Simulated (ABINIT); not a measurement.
Related calculations, starting from CdSe (F-43m).

Symmetry: F-43m, No. 216, cubic system. The conventional cell has a = 6.141 Å, b = 6.141 Å, c = 6.141 Å, α = 90.00°, β = 90.00°, γ = 90.00°. Nearest to Cd lie 4 Se at 2.66 Å. Nearest to Se lie 4 Cd at 2.66 Å. Farther neighbours and most contacts between anions are not listed.

```cif
data_structure
_symmetry_space_group_name_H-M 'P 1'
_symmetry_Int_Tables_number 1
_cell_length_a 4.3420
_cell_length_b 4.3420
_cell_length_c 4.3420
_cell_angle_alpha 60.000
_cell_angle_beta 60.000
_cell_angle_gamma 60.000
_cell_volume 57.88
loop_
_atom_site_label
_atom_site_type_symbol
_atom_site_fract_x
_atom_site_fract_y
_atom_site_fract_z
_atom_site_occupancy
Cd1 Cd 0.00000 0.00000 0.00000 1
Se2 Se 0.75000 0.75000 0.75000 1
```

The cell and positions are those that the Materials Project relaxed with its own functionals (PBE, PBE+U or r2SCAN), kept fixed.

G0W0 on LDA (4×4×4 mesh, Godby-Needs plasmon pole), bands and screening cutoff raised together. Program: ABINIT 10.8.3.

```
                             run  1000 / bands  G0W0 gap (eV)
450 bands, screening to 274.8 eV         2.222          1.088
317 bands, screening to 214.4 eV         3.155          1.064
151 bands, screening to 123.5 eV         6.623          1.003
 107 bands, screening to 93.3 eV         9.346          0.952
  75 bands, screening to 68.6 eV         13.33          0.904
```

**Question.** Fit the values against 1000 / bands by a straight line and predict the withheld run, 221 bands, screening to 164.9 eV (1000 / bands = 4.525). How good is the prediction?

Least squares: the means are x = 6.936 and y = 1.002 eV; Σ(x − x̄)(y − ȳ) = -1.388 and Σ(x − x̄)² = 83.35, so the slope is -0.01665.

G0W0: 1.118 −0.01665 x eV, with an r.m.s. residual of 0.007 eV. It predicts 1.042 eV; the run gave 1.040 eV, a miss of −0.002 eV, 1 % of the range of the series. The prediction is good.

With all rows in place the slope between neighbours lies between -0.02574 and -0.01204, so the series is no line and its intercept is not to be trusted; the two rows nearest to it give 1.145 eV.

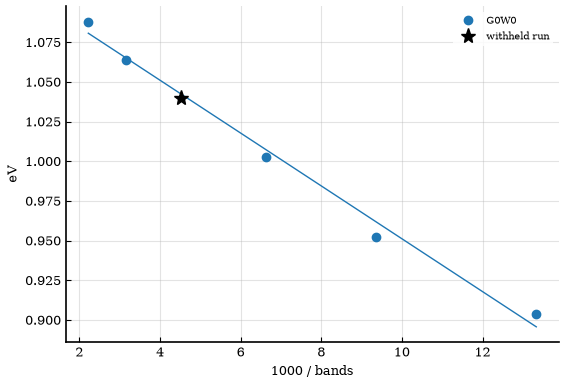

The fit and the withheld run.

Limits: not at the basis limit; screening runs away on this mesh; no spin-orbit coupling; coarse k mesh.

Measured cost of this study's runs, whether or not they are used above (ABINIT, LDA, CdSe, 2 atoms, cutoff 48 Ha), all on 4 MPI ranks of Arm Neoverse V1, shared host:

| run | k-mesh | bands | screening cutoff | frequencies | wall time |
| --- | --- | --- | --- | --- | --- |
| SCF | 6×6×6 | – | – | – | 46 s |
| states at fixed density | 4×4×4 | 494 | – | – | 12 min |
| screening | 4×4×4 | 75 | 2.5 Ha | plasmon pole | 28 s |
| G0W0 self-energy | 4×4×4 | 75 | 2.5 Ha | plasmon pole | 7.2 s |
| screening | 4×4×4 | 107 | 3.4 Ha | plasmon pole | 46 s |
| G0W0 self-energy | 4×4×4 | 107 | 3.4 Ha | plasmon pole | 9.7 s |
| screening | 4×4×4 | 151 | 4.5 Ha | plasmon pole | 1.9 min |
| G0W0 self-energy | 4×4×4 | 151 | 4.5 Ha | plasmon pole | 19 s |
| screening | 4×4×4 | 221 | 6.1 Ha | plasmon pole | 3.7 min |
| G0W0 self-energy | 4×4×4 | 221 | 6.1 Ha | plasmon pole | 47 s |
| screening | 4×4×4 | 317 | 7.9 Ha | plasmon pole | 6.8 min |
| G0W0 self-energy | 4×4×4 | 317 | 7.9 Ha | plasmon pole | 2 min |
| screening | 4×4×4 | 450 | 10.1 Ha | plasmon pole | 16 min |
| G0W0 self-energy | 4×4×4 | 450 | 10.1 Ha | plasmon pole | 5.8 min |

Each time is that of one step. Some steps read the files of earlier runs, which need not all be listed here.

[Paths, hosts, dates, memory and timing lines, banners, echoed tables and standing remarks are left out of the program output.]

[Logs are printed without paths, hosts, clocks, repeated set-up lines and the standing remarks that a program may print on its own settings, such as how far it seeks lower states.]

[Runs of the session that timed out or met a known fault of the program may be left out.]

[Hosts, paths, dates, database ids (printed as entryN), source tags and the programs' standing remarks are cut or masked in the printed files.]

[G0W0 gaps are taken among the corrected bands and points alone; a level outside them can change the order at an edge.]

[Where the unnamed code stands beside ABINIT at settings called matched, ABINIT's density can come from a denser mesh and the files from another edition; pairs whose starting gaps differed by over 0.03 eV were left out, so agreement reads better than it is.]
